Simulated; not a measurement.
The crystal is ZrBrN (layers cut from the bulk crystal).

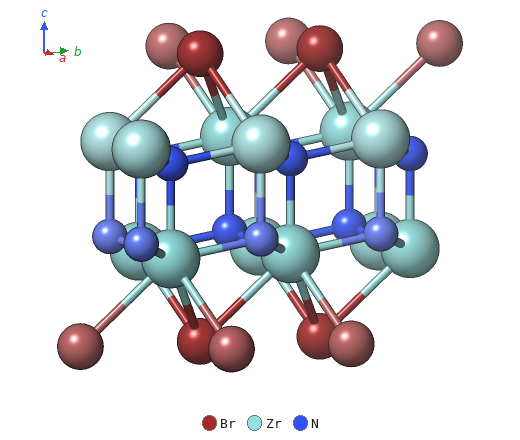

The structure (bromine red, zirconium light teal, nitrogen blue). 1×2×1 cells are drawn. Some periodic images of atoms are drawn too.

The cell holds 6 atoms: 2 Br, 2 Zr and 2 N. Cell: a = 3.635 Å, b = 3.635 Å, c = 36.300 Å, α = 90.0°, β = 90.0°, γ = 120.0°. It derives from ZrBrN. Vacuum lies along c.

```xyz
6
Lattice="3.6349 0.0000 0.0000 -1.8174 3.1479 0.0000 0.0000 0.0000 36.3000" Properties=species:S:1:pos:R:3
Br    1.4956    1.2351   14.8665
Zr    3.3130    0.1858   16.8506
N    -0.3219    2.2844   17.2831
N     3.3130    0.1858   19.0169
Zr   -0.3219    2.2844   19.4494
Br    1.4956    1.2351   21.4335
```

The structure was relaxed with PBE-D3(BJ). At the settings of the band run the largest force is still 0.12 eV/Å. The runs that relaxed it are not among those shown. PAW set soft_2, made with PBE.

Gaps computed with an electronic-structure code without a self-energy: PBE 1.66 eV, PBE+SOC 1.64 eV and HSE06 2.58 eV.

**Question.** Estimate the G0W0@PBE gap with 6×6×1 mesh, 284 empty bands, screening to 45 eV, default PAW files.

About 2.86 eV: on its mesh the run moves the gap from 1.69 eV by +1.20 eV, and the mesh misses the edges by 0.03 eV. Among the scalar-relativistic levels given, HSE06 is nearest (−0.28 eV). Bands and cutoff are finite, so the gap is not at the basis limit. The miss can reach some tenths of an eV and take either sign; the mesh is an error of its own. The mesh in the plane is coarse for a sheet; gap and any exciton binding can still move on denser ones. The many-body steps are scalar-relativistic: spin-orbit coupling is not in them.

Measured cost of this study's runs, whether or not they are used above (ZrBrN, 6 atoms, k-mesh 6×6×1, cutoff 420 eV), all on 4 threads of Arm Neoverse V1, shared host:

| run | level | empty bands | screening cutoff | frequencies | wall time |
| --- | --- | --- | --- | --- | --- |
| SCF and bands | PBE | – | – | – | 5.1 s |
| G0W0 | PBE | 284 | 45 eV | contour deformation | 92 s |
| SCF and bands | HSE06 | – | – | – | 2.2 min |
| SCF and bands | PBE, spin-orbit | – | – | – | 23 s |

[Paths, hosts, dates, memory and timing lines, banners, echoed tables and standing remarks are left out of the program output.]

[Logs are printed without paths, hosts, clocks, repeated set-up lines and the standing remarks that a program may print on its own settings, such as how far it seeks lower states.]

[Runs of the session that timed out or met a known fault of the program may be left out.]

[Cells called generated may have been cut or substituted from an entry of the Crystallography Open Database or the Materials Project.]

[Hosts, paths, dates, database ids (printed as entryN), source tags and the programs' standing remarks are cut or masked in the printed files.]
